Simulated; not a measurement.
## LaIr$_{3}$B$_{2}$: geometry relaxation

LaIr$_{3}$B$_{2}$ (P6/mmm, 6 atoms in the cell), computed with DFT r2SCAN, scalar-relativistic, plane waves, PAW, no spin polarisation.

The structure derives from an entry of the Crystallography Open Database. It belongs to a series of runs on one base structure; here: volume 13.889 Å³/atom. Figures and captions count atoms from 1; the log counts them from 0 in places.

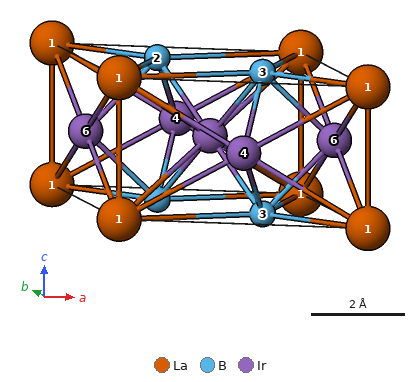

The structure as given in the input (ball-and-stick view of the cell of the calculation, seen slightly off an axis; atoms are numbered from 1 in the order of the input).

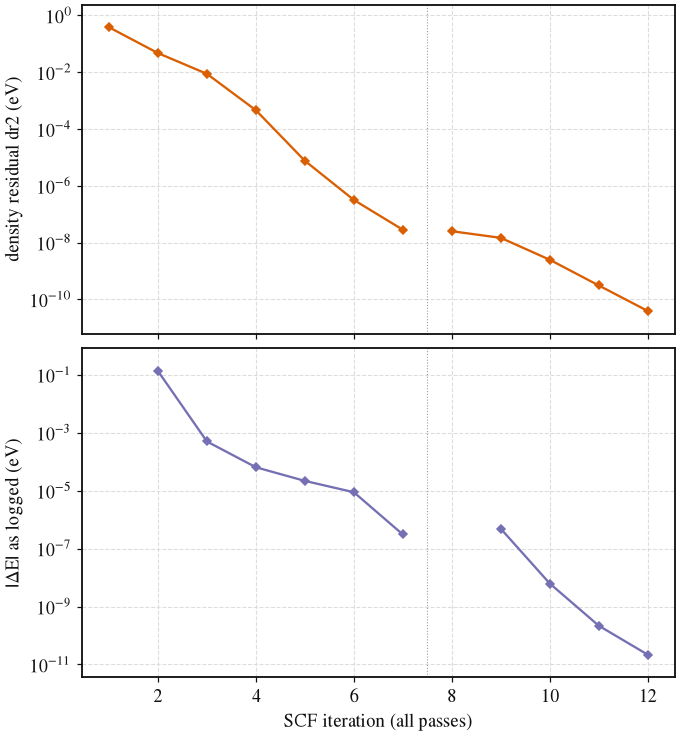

Convergence of the self-consistent field: density residual dr2 and size of the energy change against the SCF iteration. The dotted lines part the SCF passes of the relaxation: geometry steps, rejected trials and re-solves on a re-selected basis. The passes take 7 and 5 iterations.

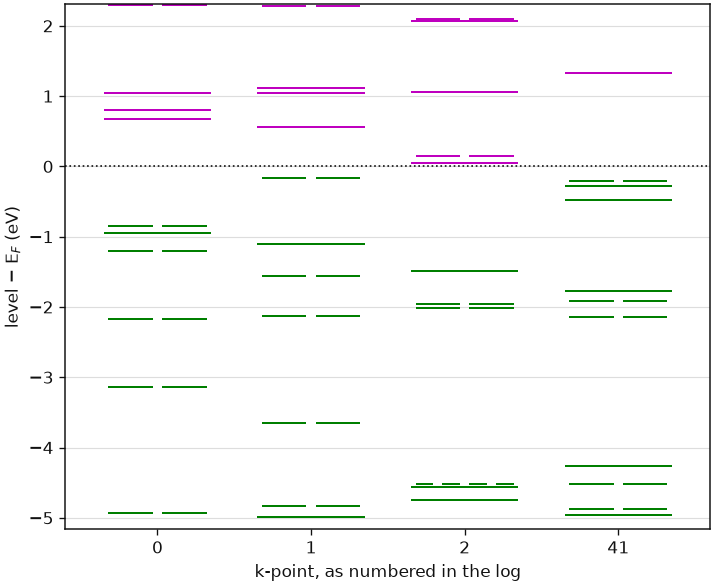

Kohn–Sham levels near the Fermi level (dotted) at the few k-points that the log prints; levels within 0.02 eV of each other stand side by side. The system is metallic on the full mesh.

These pictures come from the run below.

Input file
```yaml
crystal:
  lattice:
    - [5.5745022377, 0.0, 0.0]
    - [-2.7872511189, 4.8276605513, 0.0]
    - [0.0, 0.0, 3.0964591561]
  atoms:
    - { symbol: La, position: [0.0, 0.0, 0.0] }
    - { symbol: B, position: [0.3333333333, 0.6666666667, 0.0] }
    - { symbol: B, position: [0.6666666667, 0.3333333333, 0.0] }
    - { symbol: Ir, position: [0.5, 0.0, 0.5] }
    - { symbol: Ir, position: [0.5, 0.5, 0.5] }
    - { symbol: Ir, position: [0.0, 0.5, 0.5] }
basis:
  ecutwfc: 500
  ecutrho_ratio: 4
kpoints:
  mp_grid: { grid: [6, 6, 10] }
hamiltonian:
  xc: r2scan
scf:
  occupations: { method: gaussian, width: 0.05 }
output:
  forces: true
  stress: true
  eigenvalues: true
relax:
  f_tol: 0.01
  max_steps: 40
  cell: { stress_tol: 0.1, fix: [volume] }
```

Launched with:
```bash
dft run input.yaml --threads 4 --pin off --max-ram 8192MiB --backend cpu --events-out ev --progress --plain --runs-dir out
```

What the program printed
```
Engine: dft, aarch64-unknown-linux-gnu
Pseudopotentials: kind: paw
Pseudopotential: La, paw, valence charge 11, recommended cutoff 500 eV (meta_gga), La.paw
Pseudopotential: B, paw, valence charge 3, recommended cutoff 500 eV (meta_gga), B.paw
Pseudopotential: Ir, paw, valence charge 17, recommended cutoff 500 eV (meta_gga), Ir.paw
Functional definition: r2SCAN
  parameter k0 = 0.174
  parameter k1 = 0.065
  parameter a1 = 4.9479
  exchange = r2scan_x(k0 = k0, k1 = k1, a1 = a1)
  correlation = r2scan_c
Crystal: 6 atoms, lattice volume = 83.331 Å³
Basis set: ecut = 500 eV, 2129 PW (Γ), exchange–correlation on 180×180×96 points (64 copies of the dense FFT grid, shifted against one another)
Bands: 41, of which v1, the nominal top of the filled ones, is band 34 counted from 1 (33 counted from 0)
Symmetry: 24 space group operations
Space group: P6/mmm (ITA 191), of the structure as read, at distance tolerance 4.4e-5 Å
k-points: 42 of 360
Non-local potential: La, projectors of the file, l = 0: 3, l = 1: 2, l = 2: 2, l = 3: 3
Non-local potential: B, projectors of the file, l = 0: 2, l = 1: 2, l = 2: 1
Non-local potential: Ir, projectors of the file, l = 0: 3, l = 1: 2, l = 2: 2, l = 3: 1
PAW form: soft (Blöchl's): semilocal exchange-correlation on the pseudo side does not see the compensation charge
PAW frozen core: La, regenerated for the run's functional (the file was generated under x = pbe(κ = 0.804, μ = 0.2195149727645171), c = pbe(β = 0.06672455060314922))
PAW frozen core: B, regenerated for the run's functional (the file was generated under x = pbe(κ = 0.804, μ = 0.2195149727645171), c = pbe(β = 0.06672455060314922))
PAW frozen core: Ir, regenerated for the run's functional (the file was generated under x = pbe(κ = 0.804, μ = 0.2195149727645171), c = pbe(β = 0.06672455060314922))
PAW one-centre angular grid: La, 974 points (default); XC on 160 Gauss nodes
PAW one-centre angular grid: B, 302 points (default); XC on 160 Gauss nodes
PAW one-centre angular grid: Ir, 590 points (default); XC on 160 Gauss nodes
Initial density: superposition of atomic densities (neutral atoms: chi_scale 0, normalization atom), corrected by the library's trained network
Initial wavefunctions: pseudopotential atomic-orbital guess
Functional: x = r2scan, c = r2scan; τ floored in thin density (d = 2e-4 eV/Å³)
SCF iter   1: F=—  HF=-42428.045012 eV  |F-HF|=—  |Δ(HF+E_count)|=         —  Δρ=1.61e-2  dr2=3.83e-1  dr2_τ=3.35e-1  ethr=1.77e-3  ⟨swp⟩=5.6  Hψ=6317  notcnv=0  defer=3
preconditioner: auto → Kerker (q_TF=auto, 2.637 Å⁻¹)  [metal: Δε(μ)=0.037 eV  Ē_g=8.519 eV  σ=0.050 eV  W_gap=0.37  n_scr=32 (ndim 8)  ℏωp=26.4 eV  f_vac=0.000  D(μ)=2.09/eV (n_scr^D=8)]
SCF iter   2: F=—  HF=-42428.178905 eV  |F-HF|=—  |Δ(HF+E_count)|=   1.34e-1  Δρ=6.04e-3  dr2=4.71e-2  dr2_τ=1.12e-2  ethr=5.64e-4  ⟨swp⟩=2.5  Hψ=2994  notcnv=0  defer=90
SCF iter   3: F=—  HF=-42428.179400 eV  |F-HF|=—  |Δ(HF+E_count)|=   4.95e-4  Δρ=2.76e-3  dr2=8.76e-3  dr2_τ=2.52e-4  ethr=6.92e-5  ⟨swp⟩=2.6  Hψ=2464  notcnv=0  defer=90
SCF iter   4: F=—  HF=-42428.179336 eV  |F-HF|=—  |Δ(HF+E_count)|=   6.38e-5  Δρ=5.78e-4  dr2=4.57e-4  dr2_τ=1.16e-5  ethr=1.29e-5  ⟨swp⟩=2.3  Hψ=2728  notcnv=0  defer=90
SCF iter   5: F=—  HF=-42428.179358 eV  |F-HF|=—  |Δ(HF+E_count)|=   2.16e-5  Δρ=1.30e-4  dr2=7.57e-6  dr2_τ=1.16e-6  ethr=6.72e-7  ⟨swp⟩=2.0  Hψ=2540  notcnv=0  defer=90
SCF iter   6: F=—  HF=-42428.179367 eV  |F-HF|=—  |Δ(HF+E_count)|=   8.79e-6  Δρ=2.42e-5  dr2=3.16e-7  dr2_τ=2.28e-8  ethr=1.11e-8  ⟨swp⟩=2.0  Hψ=2634  notcnv=0  defer=88
SCF iter   7: F=-42428.179367 eV  HF=-42428.179367 eV  |F-HF|=4.93e-9  |Δ(HF+E_count)|=   3.06e-7  Δρ=5.41e-6  dr2=2.82e-8  dr2_τ=1.37e-9  ethr=1.47e-10  ⟨swp⟩=10.7  Hψ=7797  notcnv=0
SCF 1 converged in 7 iterations: F = -42428.179367 eV  dr2 = 2.82e-8
  greatest PAW one-centre occupation: 1.000 electrons in one spin orbital (limit 2), on the Ir atom at site 3 (counted from 0), in its partial waves of l = 1
relax step   1: F+E_penalty+E_count = -42428.17936689 eV  Δ(F+E_penalty+E_count) = +0.000e0 eV  max|allowed force component| = 1.095e-16 eV/Å  Δτ_max = 0.0000 Å  P = -0.158 GPa  Ω = 83.331 Å³  fix = [volume]  reactions: volume -0.158 GPa  (7 SCF iters, dr2 threshold 1.00e-7 eV, accepted)
Initial density: handed on by an earlier stage of this run
Initial wavefunctions: pseudopotential atomic-orbital guess (no wavefunctions were taken with the density)
iter 1 solved again at ethr=1.73e-7 eV; its pass at ethr=3.10e-3 eV (dr2=1.17e-4 eV) is discarded
SCF iter   1: F=—  HF=-42428.179366 eV  |F-HF|=—  |Δ(HF+E_count)|=         —  Δρ=5.37e-6  dr2=2.50e-8  dr2_τ=1.46e-9  ethr=1.73e-7  ⟨swp⟩=3.2  Hψ=10677  notcnv=0
eigensolver tolerance schedule: the retry pair's looser diagonalisation over-reported the residual by 4695.06 of it (diagonalisation noise at 0.35 of the residual, at the tolerance the schedule requests for it); recorded, not acted on — ethr = c·dr2/N_el stays at c = 1.0e-1
preconditioner: auto → Kerker (q_TF=auto, 2.637 Å⁻¹)  [metal: Δε(μ)=0.051 eV  Ē_g=8.327 eV  σ=0.050 eV  W_gap=0.50  n_scr=32 (ndim 8)  ℏωp=26.4 eV  f_vac=0.000  D(μ)=2.80/eV (n_scr^D=26)]
SCF iter   2: F=—  HF=-42428.179367 eV  |F-HF|=—  |Δ(HF+E_count)|=   4.83e-7  Δρ=3.78e-6  dr2=1.46e-8  dr2_τ=5.54e-10  ethr=3.68e-11  ⟨swp⟩=2.9  Hψ=4076  notcnv=0
SCF iter   3: F=—  HF=-42428.179367 eV  |F-HF|=—  |Δ(HF+E_count)|=   6.23e-9  Δρ=1.49e-6  dr2=2.47e-9  dr2_τ=1.60e-9  ethr=2.14e-11  ⟨swp⟩=2.0  Hψ=2648  notcnv=0
SCF iter   4: F=—  HF=-42428.179367 eV  |F-HF|=—  |Δ(HF+E_count)|=  2.18e-10  Δρ=6.25e-7  dr2=3.07e-10  dr2_τ=8.11e-11  ethr=3.63e-12  ⟨swp⟩=2.0  Hψ=2305  notcnv=0
SCF iter   5: F=-42428.179367 eV  HF=-42428.179367 eV  |F-HF|=2.91e-11  |Δ(HF+E_count)|=  2.18e-11  Δρ=2.13e-7  dr2=3.88e-11  dr2_τ=4.70e-12  ethr=1.00e-12  ⟨swp⟩=5.3  Hψ=6245  notcnv=0
SCF 2 converged in 5 iterations: F = -42428.179367 eV  dr2 = 3.88e-11
  greatest PAW one-centre occupation: 1.000 electrons in one spin orbital (limit 2), on the Ir atom at site 5 (counted from 0), in its partial waves of l = 1
relax step   2: F+E_penalty+E_count = -42428.17936690 eV  Δ(F+E_penalty+E_count) = -9.000e-9 eV  max|allowed force component| = 8.172e-17 eV/Å  Δτ_max = 0.0000 Å  P = -0.158 GPa  Ω = 83.331 Å³  fix = [volume]  reactions: volume -0.158 GPa  stress off target by 6.33e-2 GPa on what of the cell is left free  SCF on the basis re-selected at this cell (its energy is not comparable with the rows above)  (5 SCF iters)
basis re-selected at this cell: Δ(F+E_penalty+E_count) = -9.000e-9 eV, ΔP = +0.000 GPa vs the last step (what re-selecting the basis moved, of the pressure what is left beyond the Pulay correction that the steps carried, after the strain that the cell walked since its last selection, with what the two solves' SCF thresholds leave and, on support functions, any second-order correction that the steps lacked; it is no measure of the basis error at this ecutwfc). This SCF's stress stands 6.33e-2 GPa from its target on what of the cell is left free (relax.cell.stress_tol is 1.00e-1 GPa) and its largest allowed force component is 8.17e-17 eV/Å (relax.f_tol is 1.00e-2 eV/Å): within both
SCF converged after 5 iterations
Free energy (F): -42428.179367 eV
Harris-Foulkes:  -42428.179367 eV  (|F-HF|=2.91e-11)
Internal energy: -42428.175865 eV  (E = F + TS)
E sigma→0 (E₀):  -42428.177616 eV
Entropy (-TS):   -0.003502 eV (-0.584 meV/atom)
Fermi energy:    19.775953 eV
--- Per-component energies (eV) ---
  E_band       = -464.675547
  E_kinetic    = 2161.644054
  E_local      = -4853.852552  (includes V_loc(G=0)·N_el)
  E_nonlocal   = 339.169206
  E_hartree    = 1925.315242
  E_xc         = -963.908945
  E_vxc        = -1247.905651  (∫ρ·V_xc dr)
  E_paw        = -33348.079551  (= ΣΔE_a)
  E_vpaw       = -789.193023  (= ΣTr[D̂ρ^β])
  E_aug_tail   = -0.000057  (compensation charges beyond the density's cutoff)
  E_vtau       = 74.831705  (kinetic-family band-sum trace: ∫τ·v_τ [+ j·A + Jᵃ·Aᵃ] dr)
  E_ewald      = -7687.544210
  E_core_change = -0.919052  (= ΣΔE_core)
  E_smearing   = -0.003502  (= −TS)
  E_closure    = 0.000000  (closes the sum)
  Σ components = -42428.179367   (vs F -42428.179367, Δ=0.00e0)
--- Forces (eV/Å), atoms counted from 1 ---
  atom   1  La     0.00000000     0.00000000     0.00000000
  atom   2  B     -0.00000000    -0.00000000     0.00000000
  atom   3  B      0.00000000     0.00000000    -0.00000000
  atom   4  Ir    -0.00000000    -0.00000000     0.00000000
  atom   5  Ir    -0.00000000     0.00000000     0.00000000
  atom   6  Ir    -0.00000000     0.00000000    -0.00000000
  max |Σ_I F_I| component: 9.25e-18 eV/Å
--- Stress (GPa, compression-positive) ---
       -0.189227       0.000000       0.000000
        0.000000      -0.189227      -0.000000
        0.000000      -0.000000      -0.094300
  P = ⅓ Tr σ = -0.1576 GPa (-1.576 kbar)
--- Band table (eV; the first three rows and the last of 42) ---
  k-point 0: bands = ["-74.7105", "-74.6833", "-74.6833", "-31.5026", "-31.1238", "-31.1238", "-31.0001", "-30.9440", "-30.9440", "-30.7474", "-30.7474", "-30.6187", "-13.8251", "2.8106", "2.8106", "4.2717", "7.1711", "11.8889", "11.8889", "12.3530", "13.2254", "13.5061", "14.5742", "14.8396", "14.8396", "16.6411", "16.6411", "17.6009", "17.6009", "18.5669", "18.5669", "18.8299", "18.9304", "18.9304", "20.4471", "20.5731", "20.8136", "22.0692", "22.0692", "22.2016", "22.2016"]
  k-point 1: bands = ["-74.7101", "-74.6829", "-74.6829", "-31.5011", "-31.1225", "-31.1225", "-31.0121", "-30.9552", "-30.9552", "-30.7464", "-30.7464", "-30.6178", "-13.7788", "2.8482", "2.8482", "3.8840", "7.3606", "11.6399", "12.1130", "12.1130", "13.4827", "13.9937", "14.7870", "14.9429", "14.9429", "16.1292", "16.1292", "17.6436", "17.6436", "18.2145", "18.2145", "18.6677", "19.6169", "19.6169", "20.3307", "20.8200", "20.8853", "22.0601", "22.0601", "22.1322", "22.1322"]
  k-point 2: bands = ["-74.7091", "-74.6820", "-74.6820", "-31.4975", "-31.1193", "-31.1193", "-31.0432", "-30.9845", "-30.9845", "-30.7438", "-30.7438", "-30.6156", "-13.6543", "2.9486", "2.9486", "2.9792", "7.8962", "10.7585", "12.7338", "12.7338", "13.3531", "15.0224", "15.2168", "15.2543", "15.2543", "15.2554", "15.2554", "17.7587", "17.7587", "17.8240", "17.8240", "18.2843", "19.8232", "19.9245", "19.9245", "20.8368", "21.8454", "21.8789", "21.8789", "22.3841", "22.3841"]
  k-point 41: bands = ["-74.6930", "-74.6930", "-74.6794", "-31.2868", "-31.2868", "-31.0925", "-31.0925", "-31.0696", "-31.0608", "-30.7803", "-30.6892", "-30.6892", "-13.3062", "1.1249", "3.2675", "3.2675", "10.4834", "10.4834", "12.2908", "12.2908", "14.0214", "14.8116", "14.8984", "14.8984", "15.2602", "15.2602", "15.5076", "17.6298", "17.6298", "17.8586", "17.8586", "17.9967", "19.3001", "19.4975", "19.5732", "19.5732", "21.1087", "22.3426", "22.3426", "22.9335", "22.9907"]
--- Relaxed structure (1 steps of the walk, 1 accepted, 1 SCFs on fresh bases) ---
  F+E_penalty+E_count = -42428.17936690 eV   max|allowed force component| = 8.172e-17 eV/Å   (the final SCF, on the basis selected at the relaxed cell)
  cell:  # Å, volume = 83.3313 Å³
    - [5.574502237699193, 2.8867644312556027e-11, 0.0]
    - [-2.787251118874596, 4.827660551286266, 0.0]
    - [0.0, 0.0, 3.0964591561]
  atoms:
    - { symbol: La, position: [0.0, 0.0, 0.0] }
    - { symbol: B, position: [0.3333333333333333, 0.6666666666666669, 0.0] }
    - { symbol: B, position: [0.666666666666667, 0.3333333333333333, 0.0] }
    - { symbol: Ir, position: [0.5, 0.0, 0.5000000000000001] }
    - { symbol: Ir, position: [0.5, 0.5, 0.5000000000000001] }
    - { symbol: Ir, position: [-5.551115123125783e-17, 0.5, 0.5000000000000001] }
```

Trajectory as extended XYZ (Å, eV, eV/Å), 2 frames, from step=1 to step=2
```
6
Lattice="5.5745 0.0000 0.0000 -2.7873 4.8277 0.0000 0.0000 0.0000 3.0965" Properties=species:S:1:pos:R:3:forces:R:3 step=1 energy=-42428.17937 pressure_GPa=-0.16
La    0.0000    0.0000    0.0000    0.0000   0.0000   0.0000
B     0.0000    3.2184    0.0000    0.0000   0.0000   0.0000
B     2.7873    1.6092    0.0000    0.0000   0.0000   0.0000
Ir    2.7873    0.0000    1.5482    0.0000   0.0000   0.0000
Ir    1.3936    2.4138    1.5482    0.0000   0.0000   0.0000
Ir   -1.3936    2.4138    1.5482    0.0000   0.0000   0.0000
6
Lattice="5.5745 0.0000 0.0000 -2.7873 4.8277 0.0000 0.0000 0.0000 3.0965" Properties=species:S:1:pos:R:3:forces:R:3 step=2 energy=-42428.17937 pressure_GPa=-0.16
La    0.0000    0.0000    0.0000    0.0000   0.0000   0.0000
B     0.0000    3.2184    0.0000    0.0000   0.0000   0.0000
B     2.7873    1.6092    0.0000    0.0000   0.0000   0.0000
Ir    2.7873    0.0000    1.5482    0.0000   0.0000   0.0000
Ir    1.3936    2.4138    1.5482    0.0000   0.0000   0.0000
Ir   -1.3936    2.4138    1.5482    0.0000   0.0000   0.0000
```

Key numbers

| quantity | value |
| --- | --- |
| outcome | converged |
| space group (tolerance 0.01 Å) | P6/mmm (191) |
| electrons treated | 68 |
| free energy | −42428.1794 eV |
| Fermi energy | 19.776 eV |
| gap on the k-point mesh | none (metallic) |
| pressure | −0.16 GPa |
| final volume | 83.33 Å³ |
| largest force (length of the vector) at the end | under 0.001 eV/Å |
| final cell | a = 5.575 Å, b = 5.575 Å, c = 3.096 Å, α = 90.00°, β = 90.00°, γ = 120.00° |
| hardware | 4 threads of Arm Neoverse V1, 24 GiB of memory available, shared host |
| wall time | 15 s (CPU time 53 s) |
| peak memory | 0.73 GiB |

Remarks

Spin–orbit coupling is left out, which matters for Ir.
